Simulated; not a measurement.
# Charge state −1 of Se_F in LiF (Fm-3m)

Aim: the structure, spin and electronic states of Se_F in LiF (Fm-3m) with charge −1. The model is a cell of 54 host atoms with 1 F taken out and 1 Se put in.

Program: an electronic-structure code. Level of theory: plane-wave PAW DFT, PBEsol; relaxation and single points of a defect supercell at fixed charge in a uniform background. Results are calculated unless marked as measured.

### 1. The starting structure

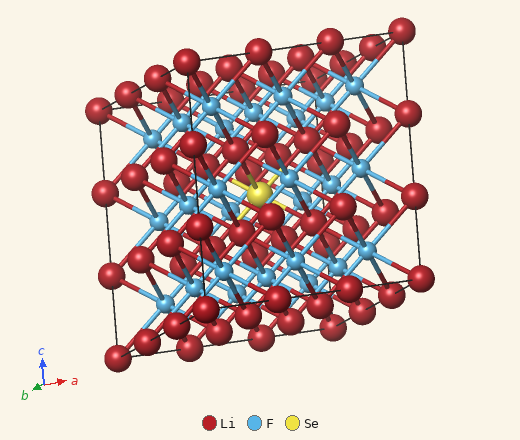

The cell as given, from a free direction (lithium red, fluorine blue, selenium yellow). Bonds to atoms that aren't drawn are left out. Some periodic images of atoms are drawn too.

The cell holds 54 atoms: 27 Li, 26 F and 1 Se. Its edges and angles: a = 8.499 Å, b = 8.499 Å, c = 8.499 Å, α = 60.0°, β = 60.0°, γ = 60.0°. It derives from LiF (space group Fm-3m). Nearest the centre at fractional (0.500, 0.500, 0.500): Se28 at 0.00 Å, Li29 at 2.00 Å, Li35 at 2.00 Å, Li51 at 2.00 Å, Li47 at 2.00 Å, Li45 at 2.00 Å, Li33 at 2.00 Å, F12 at 2.83 Å. The cell carries charge −1.

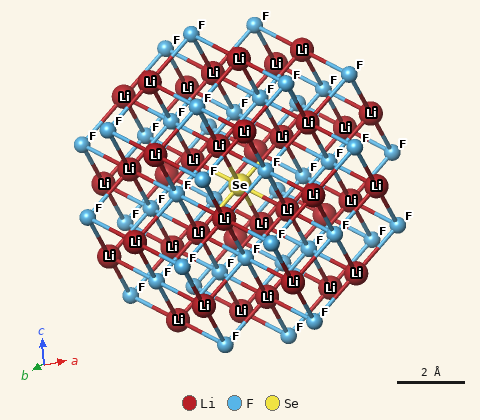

The atoms within 5 Å of the centre.

Screening for the image-charge correction: ε∞ = 2.09, ε0 = 9.46, from a response run on this crystal (DFPT, PBEsol) at that run's own cell.

The cell's shortest repeat is 8.5 Å.

### 2. Geometry, PBEsol

Random displacements of about 0.05 Å break the site symmetry at the start, so that the relaxation can reach a distorted minimum if there is one. Forces are taken at one point at (¼, ¼, ¼). The cell holds 1 electron more than the neutral one, with a uniform background that keeps it neutral on the whole.

qm1.relax/input.yaml reads:

```yaml
crystal:
  lattice:
    - [0.0, 6.00988155, 6.00988155]
    - [6.00988155, 0.0, 6.00988155]
    - [6.00988155, 6.00988155, 0.0]
  atoms:
    - { symbol: Li, position: [0.0, 0.0, 0.0] }
    - { symbol: F, position: [0.16666667, 0.16666667, 0.16666667] }
    - { symbol: Li, position: [0.0, 0.0, 0.33333333] }
    - { symbol: F, position: [0.16666667, 0.16666667, 0.5] }
    - { symbol: Li, position: [0.0, 0.0, 0.66666667] }
    - { symbol: F, position: [0.16666667, 0.16666667, 0.83333333] }
    - { symbol: Li, position: [0.0, 0.33333333, 0.0] }
    - { symbol: F, position: [0.16666667, 0.5, 0.16666667] }
    - { symbol: Li, position: [0.0, 0.33333333, 0.33333333] }
    - { symbol: F, position: [0.16666667, 0.5, 0.5] }
    - { symbol: Li, position: [0.0, 0.33333333, 0.66666667] }
    - { symbol: F, position: [0.16666667, 0.5, 0.83333333] }
    - { symbol: Li, position: [0.0, 0.66666667, 0.0] }
    - { symbol: F, position: [0.16666667, 0.83333333, 0.16666667] }
    - { symbol: Li, position: [0.0, 0.66666667, 0.33333333] }
    - { symbol: F, position: [0.16666667, 0.83333333, 0.5] }
    - { symbol: Li, position: [0.0, 0.66666667, 0.66666667] }
    - { symbol: F, position: [0.16666667, 0.83333333, 0.83333333] }
    - { symbol: Li, position: [0.33333333, 0.0, 0.0] }
    - { symbol: F, position: [0.5, 0.16666667, 0.16666667] }
    - { symbol: Li, position: [0.33333333, 0.0, 0.33333333] }
    - { symbol: F, position: [0.5, 0.16666667, 0.5] }
    - { symbol: Li, position: [0.33333333, 0.0, 0.66666667] }
    - { symbol: F, position: [0.5, 0.16666667, 0.83333333] }
    - { symbol: Li, position: [0.33333333, 0.33333333, 0.0] }
    - { symbol: F, position: [0.5, 0.5, 0.16666667] }
    - { symbol: Li, position: [0.33333333, 0.33333333, 0.33333333] }
    - { symbol: Se, position: [0.5, 0.5, 0.5] }
    - { symbol: Li, position: [0.33333333, 0.33333333, 0.66666667] }
    - { symbol: F, position: [0.5, 0.5, 0.83333333] }
    - { symbol: Li, position: [0.33333333, 0.66666667, 0.0] }
    - { symbol: F, position: [0.5, 0.83333333, 0.16666667] }
    - { symbol: Li, position: [0.33333333, 0.66666667, 0.33333333] }
    - { symbol: F, position: [0.5, 0.83333333, 0.5] }
    - { symbol: Li, position: [0.33333333, 0.66666667, 0.66666667] }
    - { symbol: F, position: [0.5, 0.83333333, 0.83333333] }
    - { symbol: Li, position: [0.66666667, 0.0, 0.0] }
    - { symbol: F, position: [0.83333333, 0.16666667, 0.16666667] }
    - { symbol: Li, position: [0.66666667, 0.0, 0.33333333] }
    - { symbol: F, position: [0.83333333, 0.16666667, 0.5] }
    - { symbol: Li, position: [0.66666667, 0.0, 0.66666667] }
    - { symbol: F, position: [0.83333333, 0.16666667, 0.83333333] }
    - { symbol: Li, position: [0.66666667, 0.33333333, 0.0] }
    - { symbol: F, position: [0.83333333, 0.5, 0.16666667] }
    - { symbol: Li, position: [0.66666667, 0.33333333, 0.33333333] }
    - { symbol: F, position: [0.83333333, 0.5, 0.5] }
    - { symbol: Li, position: [0.66666667, 0.33333333, 0.66666667] }
    - { symbol: F, position: [0.83333333, 0.5, 0.83333333] }
    - { symbol: Li, position: [0.66666667, 0.66666667, 0.0] }
    - { symbol: F, position: [0.83333333, 0.83333333, 0.16666667] }
    - { symbol: Li, position: [0.66666667, 0.66666667, 0.33333333] }
    - { symbol: F, position: [0.83333333, 0.83333333, 0.5] }
    - { symbol: Li, position: [0.66666667, 0.66666667, 0.66666667] }
    - { symbol: F, position: [0.83333333, 0.83333333, 0.83333333] }
  host:
    repeats: [3, 3, 3]
    atoms:
      - { symbol: Li, position: [0.0, 0.0, 0.0] }
      - { symbol: F, position: [0.5, 0.5, 0.5] }
total_charge: -1
basis:
  ecutwfc: 420
  xc_grid: 2
hamiltonian:
  xc: pbesol
  pseudopotentials: { kind: paw, paw: { folder: soft_1 }, xc_functional: pbe }
kpoints:
  mp_grid: { grid: [1, 1, 1], shift: [0.25, 0.25, 0.25] }
scf:
  occupations: { method: fixed }
  max_iter: 100
output:
  forces: true
  charged_corrections:
    epsilon: 2.09
    static_epsilon: 9.46
    defect_position: [0.5, 0.5, 0.5]
relax:
  f_tol: 0.02
  max_steps: 80
  random_displacement: { amplitude: 0.05, seed: 8968 }
checkpoint:
  write: "../qm1.relax.run"
  compress: false
  write_wavefunctions: true
  write_every: 100000
```

Run with:

```sh
dft run input.yaml --threads 4 --pin off --max-ram 7536MiB --backend cpu --events-out ev --progress --plain --runs-dir out
```

Numbers of over 12 decimals in the logs are rounded to 6 here.

The log of the run:

```text
[... repeated set-up lines and file paths are left out, and long positions are rounded to six places ...]
Engine: dft, aarch64-unknown-linux-gnu
Pseudopotentials: kind: paw
Pseudopotential: Li, paw, valence charge 3, recommended cutoff 420 eV (normal), soft_1/Li.paw
Pseudopotential: F, paw, valence charge 7, recommended cutoff 420 eV (normal), soft_1/F.paw
Pseudopotential: Se, paw, valence charge 16, recommended cutoff 420 eV (normal), soft_1/Se.paw
Functional definition: PBEsol
  exchange = pbesol_x
  correlation = pbesol_c
Crystal: 54 atoms, lattice volume = 434.138 Å³
Basis set: ecut = 420 eV, 8441 PW (Γ), exchange–correlation on 120×120×120 points (8 copies of the dense FFT grid, shifted against one another)
Bands: 194, of which v1, the nominal top of the filled ones, is band 140 counted from 1 (139 counted from 0)
Symmetry: 1 space group operations
k-points: 1
Non-local potential: Li, projectors of the file, l = 0: 3, l = 1: 2, l = 2: 1
Non-local potential: F, projectors of the file, l = 0: 2, l = 1: 2, l = 2: 1
Non-local potential: Se, projectors of the file, l = 0: 2, l = 1: 2, l = 2: 3, l = 3: 1
PAW form: soft (Blöchl's): semilocal exchange-correlation on the pseudo side does not see the compensation charge
PAW frozen core: F, regenerated for the run's functional, and the local potential with it (the file was generated under x = pbe(κ = 0.804, μ = 0.219515), c = pbe(β = 0.066725))
PAW frozen core: Se, regenerated for the run's functional, and the local potential with it (the file was generated under x = pbe(κ = 0.804, μ = 0.219515), c = pbe(β = 0.066725))
PAW one-centre angular grid: Li, 110 points (default); XC on 64 Gauss nodes
PAW one-centre angular grid: F, 110 points (default); XC on 64 Gauss nodes
PAW one-centre angular grid: Se, 590 points (default); XC on 64 Gauss nodes
Initial density: superposition of atomic densities (chi_scale 0.1, normalization cell, long waves kept (reshape's long-wave potential 0.41 eV rms))
Initial wavefunctions: pseudopotential atomic-orbital guess
Functional: x = pbesol(κ = 0.804, μ = 0.123457), c = pbesol(β = 0.046)
SCF iter   1: F=—  HF=-31807.753816 eV  |F-HF|=—  |Δ(HF+E_count)|=         —  Δρ=9.85e-2  dr2=6.46e1  ethr=3.10e-3  ⟨swp⟩=6.0  Hψ=667  notcnv=0  defer=50
preconditioner: auto → Resta (q_TF=auto, 2.536 Å⁻¹)  ε∞=2.9  [insulator: Δε(μ)=5.521 eV  Ē_g=18.798 eV  n_scr=112 (ndim 8)  ℏωp=26.2 eV  f_vac=0.000  ε∞_Penn≈2.9]
SCF iter   2: F=—  HF=-31791.114749 eV  |F-HF|=—  |Δ(HF+E_count)|=    1.66e1  Δρ=4.45e-2  dr2=1.32e1  ethr=3.10e-3  ⟨swp⟩=4.0  Hψ=356  notcnv=0  defer=50
SCF iter   3: F=—  HF=-31787.332845 eV  |F-HF|=—  |Δ(HF+E_count)|=    3.78e0  Δρ=1.96e-2  dr2=2.47e0  ethr=3.10e-3  ⟨swp⟩=4.0  Hψ=505  notcnv=0  defer=50
SCF iter   4: F=—  HF=-31786.544309 eV  |F-HF|=—  |Δ(HF+E_count)|=   7.89e-1  Δρ=5.87e-3  dr2=1.49e-1  ethr=8.83e-4  ⟨swp⟩=4.0  Hψ=331  notcnv=0  defer=52
SCF iter   5: F=—  HF=-31786.534419 eV  |F-HF|=—  |Δ(HF+E_count)|=   9.89e-3  Δρ=2.54e-3  dr2=1.64e-2  ethr=5.31e-5  ⟨swp⟩=3.0  Hψ=324  notcnv=0  defer=52
SCF iter   6: F=—  HF=-31786.525837 eV  |F-HF|=—  |Δ(HF+E_count)|=   8.58e-3  Δρ=6.98e-4  dr2=1.52e-3  ethr=5.86e-6  ⟨swp⟩=2.0  Hψ=269  notcnv=0  defer=52
SCF iter   7: F=—  HF=-31786.526127 eV  |F-HF|=—  |Δ(HF+E_count)|=   2.89e-4  Δρ=3.43e-4  dr2=3.35e-4  ethr=5.42e-7  ⟨swp⟩=2.0  Hψ=241  notcnv=0  defer=52
SCF iter   8: F=—  HF=-31786.526097 eV  |F-HF|=—  |Δ(HF+E_count)|=   2.93e-5  Δρ=9.56e-5  dr2=3.51e-5  ethr=1.20e-7  ⟨swp⟩=2.0  Hψ=267  notcnv=0  defer=52
SCF iter   9: F=-31786.526087 eV  HF=-31786.526087 eV  |F-HF|=8.01e-8  |Δ(HF+E_count)|=   1.01e-5  Δρ=2.47e-5  dr2=2.29e-6  ethr=3.57e-9  ⟨swp⟩=4.0  Hψ=596  notcnv=0
SCF 1 converged in 9 iterations: F = -31786.526087 eV  dr2 = 2.29e-6
  greatest PAW one-centre occupation: 1.000 electrons in one spin orbital (limit 2), on the Li atom at site 50 (counted from 0), in its partial waves of l = 0
relax step   1: F+E_penalty+E_count = -31786.52608744 eV  Δ(F+E_penalty+E_count) = +0.000e0 eV  max|allowed force component| = 3.234e0 eV/Å  Δτ_max = 0.0000 Å  (9 SCF iters, dr2 threshold 1.00e-5 eV, accepted)
[... the SCF cycles and remarks between the steps are left out from here to the last step ...]
relax step   2: F+E_penalty+E_count = -31788.29725528 eV  Δ(F+E_penalty+E_count) = -1.771e0 eV  max|allowed force component| = 1.817e0 eV/Å  Δτ_max = 0.1035 Å  (6 SCF iters, dr2 threshold 1.00e-4 eV, accepted)
relax step   3: F+E_penalty+E_count = -31789.17923751 eV  Δ(F+E_penalty+E_count) = -8.820e-1 eV  max|allowed force component| = 1.399e-1 eV/Å  Δτ_max = 0.1669 Å  (6 SCF iters, dr2 threshold 1.00e-4 eV, accepted)
relax step   4: F+E_penalty+E_count = -31789.20047730 eV  Δ(F+E_penalty+E_count) = -2.124e-2 eV  max|allowed force component| = 2.379e-2 eV/Å  Δτ_max = 0.0281 Å  (5 SCF iters, dr2 threshold 1.22e-6 eV, accepted)
relax step   5: F+E_penalty+E_count = -31789.19891517 eV  Δ(F+E_penalty+E_count) = +1.562e-3 eV  max|allowed force component| = 3.885e-2 eV/Å  Δτ_max = 0.0300 Å  (6 SCF iters, rejected (line search))
relax step   6: F+E_penalty+E_count = -31789.19880849 eV  Δ(F+E_penalty+E_count) = +1.669e-3 eV  max|allowed force component| = 3.530e-2 eV/Å  Δτ_max = 0.0139 Å  (6 SCF iters, rejected (line search))
SCF iter   1: F=—  HF=-31789.200735 eV  |F-HF|=—  |Δ(HF+E_count)|=         —  Δρ=1.01e-3  dr2=2.16e-3  ethr=6.82e-6  ⟨swp⟩=5.0  Hψ=359  notcnv=0  defer=52
SCF iter   2: F=—  HF=-31789.200739 eV  |F-HF|=—  |Δ(HF+E_count)|=   3.26e-6  Δρ=5.05e-4  dr2=5.79e-4  ethr=7.71e-7  ⟨swp⟩=2.0  Hψ=315  notcnv=0  defer=51
SCF iter   3: F=—  HF=-31789.200804 eV  |F-HF|=—  |Δ(HF+E_count)|=   6.52e-5  Δρ=1.15e-4  dr2=4.25e-5  ethr=2.07e-7  ⟨swp⟩=2.0  Hψ=283  notcnv=0  defer=47
SCF iter   4: F=—  HF=-31789.201209 eV  |F-HF|=—  |Δ(HF+E_count)|=   4.06e-4  Δρ=5.69e-5  dr2=7.51e-6  ethr=1.52e-8  ⟨swp⟩=2.0  Hψ=256  notcnv=0  defer=46
SCF iter   5: F=—  HF=-31789.201208 eV  |F-HF|=—  |Δ(HF+E_count)|=   1.43e-6  Δρ=1.10e-5  dr2=3.42e-7  ethr=2.68e-9  ⟨swp⟩=2.0  Hψ=251  notcnv=0  defer=46
SCF iter   6: F=-31789.201208 eV  HF=-31789.201208 eV  |F-HF|=1.59e-8  |Δ(HF+E_count)|=   1.26e-7  Δρ=4.20e-6  dr2=4.52e-8  ethr=3.57e-11  ⟨swp⟩=4.0  Hψ=480  notcnv=0
SCF 7 converged in 6 iterations: F = -31789.201208 eV  dr2 = 4.52e-8
relax step   7: F+E_penalty+E_count = -31789.20120798 eV  Δ(F+E_penalty+E_count) = -7.307e-4 eV  max|allowed force component| = 4.426e-3 eV/Å  Δτ_max = 0.0070 Å  (6 SCF iters, accepted)
NSCF: frozen V_eff on 1 k-points
the band table was solved once a step of the walk had ended and its energy, with any forces and stress, was formed, with the checks that follow a solve (919 applications of the Hamiltonian). They found nothing against the state; [...]
SCF converged after 6 iterations
Free energy (F): -31789.201208 eV
Harris-Foulkes:  -31789.201208 eV  (|F-HF|=1.59e-8)
Internal energy: -31789.201208 eV  (E = F + TS)
E sigma→0 (E₀):  -31789.201208 eV
Fermi energy:    5.699272 eV
--- Per-component energies (eV) ---
  E_band       = -3374.781746
  E_kinetic    = 5772.080597
  E_local      = -19299.025053  (includes V_loc(G=0)·N_el)
  E_nonlocal   = 1404.745271
  E_hartree    = 7143.295978
  E_xc         = -2342.079537
  E_vxc        = -3007.305541  (∫ρ·V_xc dr)
  E_paw        = -7855.350807  (= ΣΔE_a)
  E_vpaw       = -2531.891473  (= ΣTr[D̂ρ^β])
  E_aug_tail   = 0.024544  (compensation charges beyond the density's cutoff)
  E_ewald      = -16615.004163
  E_core_change = 2.111961  (= ΣΔE_core)
  E_smearing   = -0.000000  (= −TS)
  E_closure    = 0.000000  (closes the sum)
  E_deformation_potential = -16.316294  (in the stress; not in F)
  Σ components = -31789.201208   (vs F -31789.201208, Δ=0.00e0)
--- Forces (eV/Å), atoms counted from 1 ---
  atom   1  Li     0.00029847     0.00022817     0.00023973
  atom   2  F     -0.00000473    -0.00022008    -0.00006919
  [... 7 atoms left out ...]
  atom  10  F     -0.00031254     0.00354125     0.00357678
  [... 13 atoms left out ...]
  atom  24  F      0.00004436    -0.00404531     0.00360502
  [... 3 atoms left out ...]
  atom  28  Se     0.00080093     0.00058020     0.00006228
  atom  29  Li    -0.00136890     0.00039964    -0.00309496
  [... 2 atoms left out ...]
  atom  32  F     -0.00027433     0.00382459    -0.00407131
  atom  33  Li    -0.00118764    -0.00267061     0.00003310
  [... 1 atom left out ...]
  atom  35  Li     0.00285579    -0.00083185    -0.00047979
  [... 9 atoms left out ...]
  atom  45  Li    -0.00253299    -0.00023160     0.00086147
  [... 1 atom left out ...]
  atom  47  Li    -0.00125340     0.00296305    -0.00018760
  [... 3 atoms left out ...]
  atom  51  Li    -0.00073985    -0.00110374     0.00257462
  [... 3 atoms left out ...]
  max |Σ_I F_I| component: 1.04e-5 eV/Å
--- Charged-cell corrections in eV (Makov–Payne, q = -1.000 e, ε = 9.460) ---
  F (periodic)     = -31789.201208  (uncorrected; the corrections below are reported, never added to it)
  E_corr1          = +0.290309  (monopole, q²α_M/2εL)
  F Makov-Payne    = -31788.910899  (F + E_corr1; no measured alignment; for a localised charge, not one spread in a band: unchecked)
  no potential alignment in this run, which stands beside a crystal: run the host's input off dft write-host-input, and read the two finished runs by dft place-levels (neither reads a slab, a wire or a sheet, whose cell leaves a vacuum)
--- Band table (eV) ---
  k-point 0: bands = ["-38.9398", "-38.8594", "-38.8467", "-38.8331", [... 186 left out ...] "18.9511", "18.9596", "18.9603", "19.0812"]
--- Relaxed structure (7 steps of the walk, 5 accepted, 0 SCFs on fresh bases) ---
  F+E_penalty+E_count = -31789.20120798 eV   max|allowed force component| = 4.426e-3 eV/Å
  atoms:
    - { symbol: Li, position: [0.000460, 0.000158, -0.001041] }
    - { symbol: F, position: [0.166404, 0.166193, 0.165042] }
    [... 7 atoms left out ...]
    - { symbol: F, position: [0.150978, 0.500263, 0.499186] }
    [... 13 atoms left out ...]
    - { symbol: F, position: [0.500402, 0.151060, 0.848337] }
    [... 3 atoms left out ...]
    - { symbol: Se, position: [0.500505, 0.500112, 0.498812] }
    - { symbol: Li, position: [0.316121, 0.317005, 0.683677] }
    [... 2 atoms left out ...]
    - { symbol: F, position: [0.500302, 0.849540, 0.149819] }
    - { symbol: Li, position: [0.316392, 0.684907, 0.315477] }
    [... 1 atom left out ...]
    - { symbol: Li, position: [0.316794, 0.683875, 0.682657] }
    [... 9 atoms left out ...]
    - { symbol: Li, position: [0.684576, 0.315992, 0.315529] }
    [... 1 atom left out ...]
    - { symbol: Li, position: [0.683773, 0.316259, 0.683096] }
    [... 3 atoms left out ...]
    - { symbol: Li, position: [0.684397, 0.683735, 0.315240] }
    [... 3 atoms left out ...]
```

Wall time 25 s (4 threads of Arm Neoverse V1, shared host); peak memory 0.84 GiB.

Step by step:

```
step  energy less that of the first step (eV)  largest force component (eV/Å)
   1                                   0.0000                          3.2345
   2                                  -1.7712                          1.8175
   3                                  -2.6532                          0.1399
   4                                  -2.6744                          0.0238
   5                                  -2.6728                          0.0389
   6                                  -2.6727                          0.0353
   7                                  -2.6751                          0.0044
```

Relaxation steps 5, 6 were tried and not accepted.

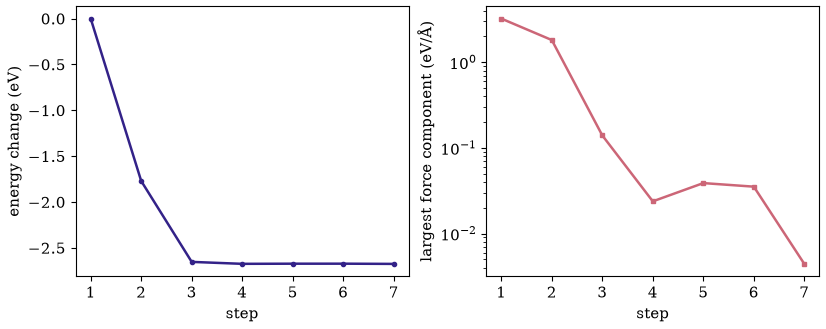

Energy and largest force along the relaxation.

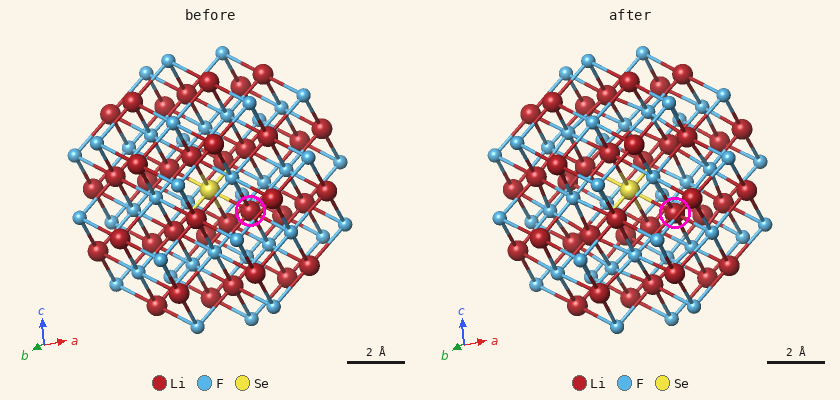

Before and after: the atoms that start within 5 Å of the centre. Li45, which moves most, is ringed if it is among them.

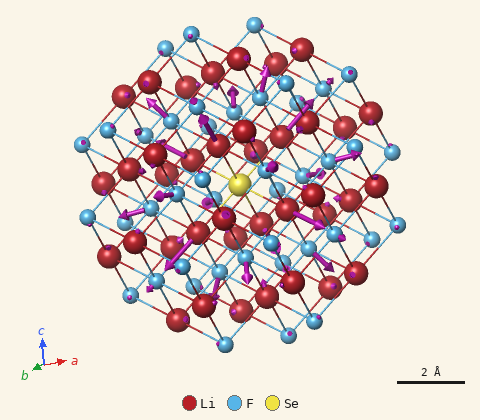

Displacements in the relaxation from the typed sites near the centre, exaggerated, the mean shift taken out; the longest in the cell stands for 0.21 Å.

The atoms that moved most (Å, from the sites as typed, ahead of the random displacement, the mean shift of all atoms taken out):

```
atom      dx      dy      dz  length
Li45  -0.207   0.004   0.000   0.207
Li33   0.007  -0.206   0.004   0.206
Li29   0.008   0.002  -0.205   0.206
Li51  -0.002   0.001   0.205   0.205
Li47   0.001   0.205  -0.004   0.205
Li35   0.204   0.000   0.000   0.204
 F26  -0.097  -0.096   0.000   0.137
 F22  -0.098   0.000  -0.096   0.137
```

The largest force component ends at 0.0044 eV/Å, within the tolerance of 0.02 eV/Å. The energy fell by 2.68 eV, counted from the randomly displaced start.

Neighbours of Se28 at the end:

```
atom  distance (Å)
Li45         2.208
Li33         2.208
Li29         2.209
Li51         2.209
Li47         2.209
Li35         2.209
 F44         2.968
 F26         2.968
 F40         2.968
 F32         2.968
 F22         2.968
 F10         2.968
 F16         2.969
 F24         2.969
 F12         2.969
 F46         2.969
```

(Continued in part 2 of 2.)

[Logs are printed without paths, hosts, clocks, repeated set-up lines and the standing remarks that a program may print on its own settings, such as how far it seeks lower states.]

[Hosts, paths, dates, database ids (printed as entryN), source tags and the programs' standing remarks are cut or masked in the printed files.]

[A defect's name tells the site on which it was built; relaxed atoms can leave that site.]

[For some hosts the program warned that the k-mesh of the response run may be too coarse for force constants and the static dielectric constant; such warnings are not shown here.]
